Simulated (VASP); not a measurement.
# LaSi3Ru: cell size against the level of theory, part 3 of 3

Which functional gives the lattice of LaSi3Ru as experiment finds it, and is a dearer one worth its cost? The start is a computed cell from the Materials Project.

VASP 6.6.1, plane waves and PAW; the level of theory is named at each step.

So far. Step 3 (Relaxation with PBEsol): It ends at 17.72 Å³/atom, -2.3 % from the start, with -0.05 GPa left. The conventional cell has a = 4.229 and c = 9.909 Å. Step 4 (Relaxation with r2SCAN): It ends at 18.11 Å³/atom, -0.1 % from the start, with 0.02 GPa left. The conventional cell has a = 4.264 and c = 9.962 Å.

## Step 5: Relaxation with r2SCAN + rVV10

This step: r2SCAN with rVV10; plane waves and PAW (La, Si, Ru_pv) (VASP 6.6.1).

LUSE_VDW switches on a nonlocal correlation term for dispersion.

The input, INCAR:

```
SYSTEM = LaSi3Ru
PREC = Accurate
ENCUT = 520
EDIFF = 1E-06
NELM = 100
ISMEAR = -1
SIGMA = 0.05
LREAL = .FALSE.
ALGO = Normal
METAGGA = R2SCAN
LUSE_VDW = .TRUE.
IVDW_NL = 2
BPARAM = 11.95
CPARAM = 0.0093
LASPH = .TRUE.
NBANDS = 24
LORBIT = 11
LWAVE = .FALSE.
LCHARG = .FALSE.
KPAR = 4
IBRION = 2
NSW = 60
ISIF = 3
EDIFFG = -0.01
```

The input, POSCAR:

```
LaSi3Ru
1.0
   -2.1327286600      2.1327286600      4.9822326100
    2.1327286600     -2.1327286600      4.9822326100
    2.1327286600      2.1327286600     -4.9822326100
La Si Ru
1 3 1
Direct
    0.9992937100      0.9992937100      0.0000000000
    0.4177275300      0.4177275300      0.0000000000
    0.2606647200      0.7606647200      0.5000000000
    0.7606647200      0.2606647200      0.5000000000
    0.6556503100      0.6556503100      0.0000000000
```

The input, KPOINTS:

```
Automatic mesh
0
Gamma
9 9 9
0 0 0
```

Potentials, in the order of the species: La, Si and Ru_pv (PBE family, release 64).

The run is started by

```sh
$ mpirun -np 4 vasp_std
```

Log:

```text
[banner, memory and clock lines left out]
running    4 mpi-ranks, on    1 nodes
[...]
|                                                                             |
|               ----> ADVICE to this user running VASP <----                  |
|                                                                             |
|     You have switched on vdW-DFT.                                           |
|     This routine was written and supplied by Jiri Klimes. We recommend      |
|     that you carefully read and cite the following publications:            |
|       J. Klimes, D.R. Bowler, A. Michelides                                 |
|          J. Phys.: Cond Matt. 22 022201 (2010)                              |
|       J. Klimes, D.R. Bowler, A. Michelides                                 |
|          Phys. Rev. B. 83, 195131 (2011)                                    |
|     and references therein.                                                 |
|                                                                             |

 [... a notice as in an earlier step ...]

 LDA part: xc-table for (None), standard interpolation
 POSCAR, INCAR and KPOINTS ok, starting setup
[...]
entering main loop
       N       E                     dE             d eps       ncg     rms          rms(c)
Total rVV10 correction in eV:      0.5953907    42.1532951
Total rVV10 correction in eV:      0.5953907    42.1532951
Total rVV10 correction in eV:      0.5953907    42.1532951
Total rVV10 correction in eV:      0.5953907    42.1532951
DAV:   1     0.274841793469E+03    0.27484E+03   -0.16739E+04  4112   0.203E+03
DAV:   2    -0.474435105828E+02   -0.32229E+03   -0.31221E+03  4208   0.387E+02
DAV:   3    -0.918765421533E+02   -0.44433E+02   -0.43298E+02  5776   0.148E+02
DAV:   4    -0.945002007113E+02   -0.26237E+01   -0.25514E+01  6112   0.378E+01
DAV:   5    -0.946331991716E+02   -0.13300E+00   -0.13276E+00  5352   0.670E+00    0.183E+01
Total rVV10 correction in eV:      0.5798927    42.1532951
Total rVV10 correction in eV:      0.5798927    42.1532951
Total rVV10 correction in eV:      0.5798927    42.1532951
Total rVV10 correction in eV:      0.5798927    42.1532951
DAV:   6    -0.850150883005E+02    0.96181E+01   -0.13870E+01  4944   0.281E+01    0.613E+00
Total rVV10 correction in eV:      0.5875515    42.1532951
Total rVV10 correction in eV:      0.5875515    42.1532951
Total rVV10 correction in eV:      0.5875515    42.1532951
Total rVV10 correction in eV:      0.5875515    42.1532951
DAV:   7    -0.845659699321E+02    0.44912E+00   -0.48396E+00  6256   0.175E+01    0.506E+00
Total rVV10 correction in eV:      0.5880507    42.1532951
Total rVV10 correction in eV:      0.5880507    42.1532951
Total rVV10 correction in eV:      0.5880507    42.1532951
Total rVV10 correction in eV:      0.5880507    42.1532951
[...]
Total rVV10 correction in eV:      0.5918209    42.1533744
Total rVV10 correction in eV:      0.5918209    42.1533744
Total rVV10 correction in eV:      0.5918209    42.1533744
Total rVV10 correction in eV:      0.5918209    42.1533744
DAV:  10    -0.845627798574E+02    0.10533E-02   -0.31416E-02  6120   0.159E+00    0.163E-01
Total rVV10 correction in eV:      0.5922951    42.1534297
Total rVV10 correction in eV:      0.5922951    42.1534297
Total rVV10 correction in eV:      0.5922951    42.1534297
Total rVV10 correction in eV:      0.5922951    42.1534297
DAV:  11    -0.845633195510E+02   -0.53969E-03   -0.24774E-03  5912   0.305E-01    0.831E-02
Total rVV10 correction in eV:      0.5925979    42.1534940
Total rVV10 correction in eV:      0.5925979    42.1534940
Total rVV10 correction in eV:      0.5925979    42.1534940
Total rVV10 correction in eV:      0.5925979    42.1534940
DAV:  12    -0.845634883763E+02   -0.16883E-03   -0.56986E-04  6424   0.140E-01    0.463E-02
Total rVV10 correction in eV:      0.5927155    42.1535335
Total rVV10 correction in eV:      0.5927155    42.1535335
Total rVV10 correction in eV:      0.5927155    42.1535335
Total rVV10 correction in eV:      0.5927155    42.1535335
DAV:  13    -0.845635959672E+02   -0.10759E-03   -0.81124E-04  5352   0.178E-01    0.233E-02
Total rVV10 correction in eV:      0.5927832    42.1535586
Total rVV10 correction in eV:      0.5927832    42.1535586
Total rVV10 correction in eV:      0.5927832    42.1535586
Total rVV10 correction in eV:      0.5927832    42.1535586
DAV:  14    -0.845635581745E+02    0.37793E-04   -0.26674E-04  5624   0.150E-01    0.922E-03
Total rVV10 correction in eV:      0.5927469    42.1535462
Total rVV10 correction in eV:      0.5927469    42.1535462
Total rVV10 correction in eV:      0.5927469    42.1535462
Total rVV10 correction in eV:      0.5927469    42.1535462
DAV:  15    -0.845635572607E+02    0.91376E-06   -0.37196E-05  6296   0.412E-02    0.609E-03
Total rVV10 correction in eV:      0.5927460    42.1535483
Total rVV10 correction in eV:      0.5927460    42.1535483
Total rVV10 correction in eV:      0.5927460    42.1535483
Total rVV10 correction in eV:      0.5927460    42.1535483
DAV:  16    -0.845635575296E+02   -0.26896E-06   -0.17196E-06  4224   0.111E-02
Total rVV10 correction in eV:      0.5927478    42.1535504
Total rVV10 correction in eV:      0.5927478    42.1535504
Total rVV10 correction in eV:      0.5927478    42.1535504
Total rVV10 correction in eV:      0.5927478    42.1535504
Total rVV10 correction in eV:      0.5927493    42.1535499
Total rVV10 correction in eV:      0.5927493    42.1535499
Total rVV10 correction in eV:      0.5927493    42.1535499
Total rVV10 correction in eV:      0.5927493    42.1535499
   1 F= -.84563558E+02 E0= -.84556371E+02  d E =-.845636E+02
[... from here on, the cycles between the ionic steps are left out ...]
   2 F= -.84562979E+02 E0= -.84555967E+02  d E =0.579013E-03
   3 F= -.84565183E+02 E0= -.84558079E+02  d E =-.162565E-02
   4 F= -.84565292E+02 E0= -.84558211E+02  d E =-.108512E-03
   5 F= -.84565295E+02 E0= -.84558236E+02  d E =-.111881E-03
   6 F= -.84565306E+02 E0= -.84558237E+02  d E =-.123212E-03
[...]
hard stop encountered!  aborting job ...
[...]
|     The electronic self-consistency was not achieved in the given           |
[...]
soft stop encountered!  aborting job ...
   7 F= -.84565317E+02 E0= -.84558258E+02  d E =-.141183E-01
 deleting file STOPCAR
```

Elapsed: 31 min, on 4 MPI ranks of Intel Xeon 6975P-C (Granite Rapids), shared host; peak memory 3.5 GiB.

The run was stopped at its time limit, by a STOPCAR file.

By then 6 ionic steps had been finished.

More ranks or a longer limit would be the way on, or going on from the last geometry.

## Step 6: Relaxation with optB88-vdW

This step: optB88-vdW; plane waves and PAW (La, Si, Ru_pv) (VASP 6.6.1).

optB88-vdW pairs nonlocal correlation with a B88-type exchange refitted to the binding of molecular dimers.

Changes to INCAR since step 5:

```diff
@@ -9,7 +9,7 @@
 ALGO = Normal
-METAGGA = R2SCAN
+GGA = BO
+AGGAC = 0
 LUSE_VDW = .TRUE.
-IVDW_NL = 2
-BPARAM = 11.95
-CPARAM = 0.0093
+PARAM1 = 0.1833333333
+PARAM2 = 0.22
 LASPH = .TRUE.
```

POSCAR is that of step 5.

KPOINTS is that of step 5.

The run is started by

```sh
$ mpirun -np 4 vasp_std
```

Log:

```text
[banner, memory and clock lines left out]
running    4 mpi-ranks, on    1 nodes
[...]
[... a notice as in an earlier step ...]

 [... a notice as in an earlier step ...]

 LDA part: xc-table for (Slater+PW92), standard interpolation
 POSCAR, INCAR and KPOINTS ok, starting setup
[...]
entering main loop
       N       E                     dE             d eps       ncg     rms          rms(c)
DAV:   1     0.326347932551E+03    0.32635E+03   -0.16277E+04  4104   0.198E+03
DAV:   2     0.202990073069E+02   -0.30605E+03   -0.29562E+03  4144   0.372E+02
DAV:   3    -0.219641904134E+02   -0.42263E+02   -0.41100E+02  5712   0.142E+02
DAV:   4    -0.248109236294E+02   -0.28467E+01   -0.27176E+01  6112   0.344E+01
[...]
DAV:  13    -0.243853675233E+02   -0.85797E-05   -0.17904E-04  5152   0.110E-01    0.135E-02
DAV:  14    -0.243853571345E+02    0.10389E-04   -0.99242E-05  5448   0.860E-02    0.483E-03
DAV:  15    -0.243853572571E+02   -0.12260E-06   -0.75730E-06  4968   0.248E-02
   1 F= -.24385357E+02 E0= -.24377522E+02  d E =-.243854E+02
[... from here on, the cycles between the ionic steps are left out ...]
   2 F= -.24384260E+02 E0= -.24375929E+02  d E =0.109768E-02
   3 F= -.24395080E+02 E0= -.24387010E+02  d E =-.972258E-02
   4 F= -.24395600E+02 E0= -.24387488E+02  d E =-.520287E-03
   5 F= -.24395708E+02 E0= -.24387561E+02  d E =-.628623E-03
   6 F= -.24395752E+02 E0= -.24387596E+02  d E =-.438825E-04
 trial-energy change:   -0.000044  1 .order   -0.000045   -0.000113    0.000023
 step:   0.8492(harm=  0.8492)  dis= 0.00140  next Energy=   -24.395755 (dE=-0.468E-04)
 reached required accuracy - stopping structural energy minimisation
```

Run time: 18 min. Hardware: 4 MPI ranks; peak memory 4 GiB.

OUTCAR, selected parts (step 6):

```text
  Total       -0.0338672     -0.0338672     -0.0369999      0.0000000      0.0000000      0.0000000
  in kB       -0.5883415     -0.5883415     -0.6427623      0.0000000      0.0000000      0.0000000
  external PRESSURE =      -0.6064818 kB  Pullay stress =       0.0000000 kB

 POSITION                                       TOTAL-FORCE (eV/Angst)
 -----------------------------------------------------------------------------------
      0.00000      0.00000      9.97971         0.000000      0.000000      0.001022
      0.00000      0.00000      4.17298        -0.000000     -0.000000     -0.001328
      2.14927     -0.00000      2.59891        -0.000000     -0.000000      0.000728
     -0.00000      2.14927      2.59891         0.000000      0.000000      0.000728
      0.00000      0.00000      6.54459        -0.000000     -0.000000     -0.001150
 -----------------------------------------------------------------------------------
    total drift:                               -0.000000     -0.000000      0.004456

  FREE ENERGIE OF THE ION-ELECTRON SYSTEM (eV)
  ---------------------------------------------------
  free  energy   TOTEN  =       -24.3957523453 eV

  energy  without entropy=      -24.3794403952  energy(sigma->0) =      -24.38759637

[... 2 parts as in an earlier step ...]

[... 2 further parts left out ...]
[key lines of the parts left out:]
E-fermi :   9.2519
```

It ends at 18.45 Å³/atom, +1.7 % from the start, with -0.06 GPa left. The conventional cell has a = 4.299 and c = 9.983 Å.

## Step 7: Relaxation with optB86b-vdW

This step: optB86b-vdW; plane waves and PAW (La, Si, Ru_pv) (VASP 6.6.1).

optB86b-vdW pairs nonlocal correlation with a less repulsive exchange of B86b form.

Changes to INCAR since step 6:

```diff
@@ -9,7 +9,7 @@
 ALGO = Normal
-GGA = BO
+GGA = MK
 AGGAC = 0
 LUSE_VDW = .TRUE.
-PARAM1 = 0.1833333333
-PARAM2 = 0.22
+PARAM1 = 0.1234
+PARAM2 = 1
 LASPH = .TRUE.
```

POSCAR is that of step 6.

KPOINTS is that of step 6.

The run is started by

```sh
$ mpirun -np 4 vasp_std
```

Log:

```text
[... set-up lines as in an earlier step ...]
 entering main loop
       N       E                     dE             d eps       ncg     rms          rms(c)
DAV:   1     0.325174379484E+03    0.32517E+03   -0.16230E+04  4104   0.198E+03
DAV:   2     0.190912575981E+02   -0.30608E+03   -0.29580E+03  4136   0.371E+02
DAV:   3    -0.234531410540E+02   -0.42544E+02   -0.41344E+02  5728   0.142E+02
DAV:   4    -0.261699058616E+02   -0.27168E+01   -0.26144E+01  6016   0.348E+01
[...]
DAV:  13    -0.256284802966E+02   -0.23059E-05   -0.32063E-05  5776   0.523E-02    0.129E-02
DAV:  14    -0.256284777346E+02    0.25619E-05   -0.56121E-06  4680   0.203E-02    0.345E-03
DAV:  15    -0.256284777555E+02   -0.20804E-07   -0.15017E-06  3792   0.113E-02
   1 F= -.25628478E+02 E0= -.25620789E+02  d E =-.256285E+02
[... from here on, the cycles between the ionic steps are left out ...]
   2 F= -.25628924E+02 E0= -.25621275E+02  d E =-.446074E-03
   3 F= -.25628996E+02 E0= -.25621337E+02  d E =-.518362E-03
   4 F= -.25629127E+02 E0= -.25621470E+02  d E =-.130521E-03
   5 F= -.25629127E+02 E0= -.25621470E+02  d E =-.130391E-03
   6 F= -.25629213E+02 E0= -.25621582E+02  d E =-.869241E-04
   7 F= -.25629227E+02 E0= -.25621608E+02  d E =-.100929E-03
[...]
reached required accuracy - stopping structural energy minimisation
```

Run time: 16 min. Hardware: 4 MPI ranks; peak memory 4 GiB; 66 min of CPU time.

OUTCAR, selected parts (step 7):

```text
  Total       -0.0065101     -0.0065101     -0.0382394      0.0000000      0.0000000      0.0000000
  in kB       -0.1153333     -0.1153333     -0.6774476      0.0000000      0.0000000      0.0000000
  external PRESSURE =      -0.3027047 kB  Pullay stress =       0.0000000 kB

 POSITION                                       TOTAL-FORCE (eV/Angst)
 -----------------------------------------------------------------------------------
      0.00000      0.00000      0.00015        -0.000000     -0.000000     -0.001249
      0.00000      0.00000      4.15107         0.000000      0.000000     -0.002464
      2.13233     -0.00000      2.59323         0.000000      0.000000      0.001888
     -0.00000      2.13233      2.59323        -0.000000     -0.000000      0.001888
      0.00000      0.00000      6.51482        -0.000000     -0.000000     -0.000063
 -----------------------------------------------------------------------------------
    total drift:                               -0.000001     -0.000001     -0.002758

  FREE ENERGIE OF THE ION-ELECTRON SYSTEM (eV)
  ---------------------------------------------------
  free  energy   TOTEN  =       -25.6292274377 eV

  energy  without entropy=      -25.6139892714  energy(sigma->0) =      -25.62160835

[... 2 parts as in an earlier step ...]

[... 2 further parts left out ...]
[key lines of the parts left out:]
E-fermi :   9.4878
```

It ends at 18.09 Å³/atom, -0.2 % from the start, with -0.03 GPa left. The conventional cell has a = 4.265 and c = 9.945 Å.

## Step 8: The cells as a table

This step: relaxed cells at several levels; plane waves and PAW (VASP 6.6.1).

Derived from the runs above.

Lengths are those of the conventional cell; cost is the wall time of each run, as given at its step, times its ranks, without the set-up around it. Results by level, by row:

| level | volume (Å³/atom) | change from the start (%) | a (Å) | c (Å) | cost (core minutes) |
| --- | --- | --- | --- | --- | --- |
| LDA | 17.5 | -3.5 | 4.213 | 9.859 | 22.4 |
| PBEsol | 17.72 | -2.3 | 4.229 | 9.909 | 21.9 |
| r2SCAN | 18.11 | -0.1 | 4.264 | 9.962 | 67.2 |
| optB88-vdW | 18.45 | 1.7 | 4.299 | 9.983 | 73.2 |
| optB86b-vdW | 18.09 | -0.2 | 4.265 | 9.945 | 65.9 |

## Step 9: Outcome

| Item | Value |
| --- | --- |
| volume, LDA | 17.50 Å³/atom |
| volume, PBEsol | 17.72 Å³/atom |
| volume, r2SCAN | 18.11 Å³/atom |
| volume, optB88-vdW | 18.45 Å³/atom |
| volume, optB86b-vdW | 18.09 Å³/atom |

For LaSi3Ru the levels give volumes between 17.50 Å³/atom (LDA) and 18.45 Å³/atom (optB88-vdW), a spread of 5.4 %, while the cost of the finished runs spans a factor of 3.3. Within 1 % of experiment on every length: PBEsol, r2SCAN, optB88-vdW and optB86b-vdW. The nearest, optB86b-vdW, took 3.0 times the core time of PBEsol and lowers the largest miss from 0.80 to 0.04 %. Thermal and zero-point expansion, often some tenths of a per cent in length, bear on this order: with the measured lengths lowered by an assumed 0.4 % the nearest becomes PBEsol. The costs hold the number of ionic steps as well as the price of the functional. Within 0.02 Å all end in space group I4mm; the runs can't lower the symmetry of the start. Not obtained: r2SCAN + rVV10, because the run hit its time limit. Each is a single relaxation on the plane waves of the start cell, so larger changes of volume carry a basis-set error that was not tested here.

Comparison with the measured values:

| quantity | measured | LDA | PBEsol | r2SCAN | optB88-vdW | optB86b-vdW |
| --- | --- | --- | --- | --- | --- | --- |
| lattice constant a (Å) | 4.263 | 4.213 (-1.2 %) | 4.229 (-0.8 %) | 4.264 (+0.0 %) | 4.299 (+0.8 %) | 4.265 (+0.0 %) |
| lattice constant c (Å) | 9.944 | 9.859 (-0.9 %) | 9.909 (-0.4 %) | 9.962 (+0.2 %) | 9.983 (+0.4 %) | 9.945 (+0.0 %) |

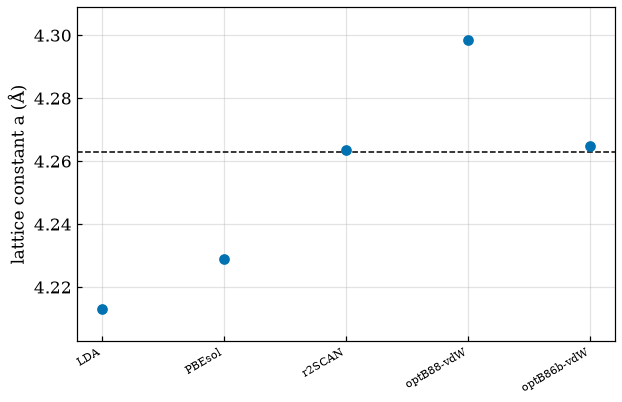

The lattice constant a by level; the dashed line is the measured value.

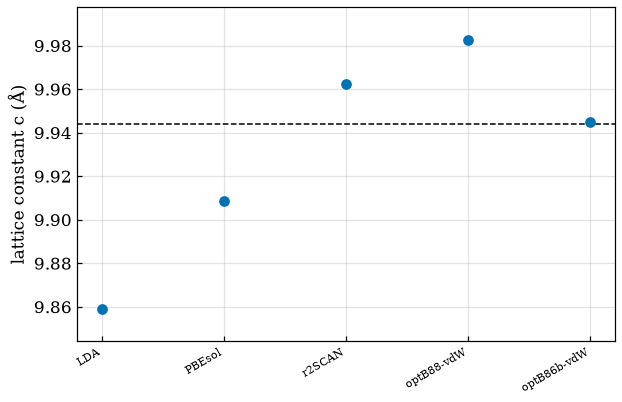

The lattice constant c by level; the dashed line is the measured value.

Measured values from arxiv:1407.5209 (2014).

Verdict: For the lattice constant a, of the levels listed nearest comes r2SCAN (+0.0 %, good agreement) and farthest LDA (-1.2 %, fair agreement). For the lattice constant c, of the levels listed nearest comes optB86b-vdW (+0.0 %, good agreement) and farthest LDA (-0.9 %, fair agreement). The grades are ours: good and fair within 0.7 and 1.5 % for the lattice constant a and 0.8 and 2 % for the lattice constant c. For lattice constants the calculation has a static lattice, without zero-point motion or thermal expansion.

[Lines on the potential files, build, host, timing and source positions are cut from VASP's logs without a mark.]

[Logs are printed without paths, hosts, clocks, repeated set-up lines and the standing remarks that a program may print on its own settings, such as how far it seeks lower states.]

[Hosts, paths, dates, database ids (printed as entryN), source tags and the programs' standing remarks are cut or masked in the printed files.]

[A measured line is paired with the nearest computed mode of its activity, which favours agreement.]

[In band tables of VASP the shares of atoms and orbitals are scaled to a sum of 1 inside the atoms' spheres.]
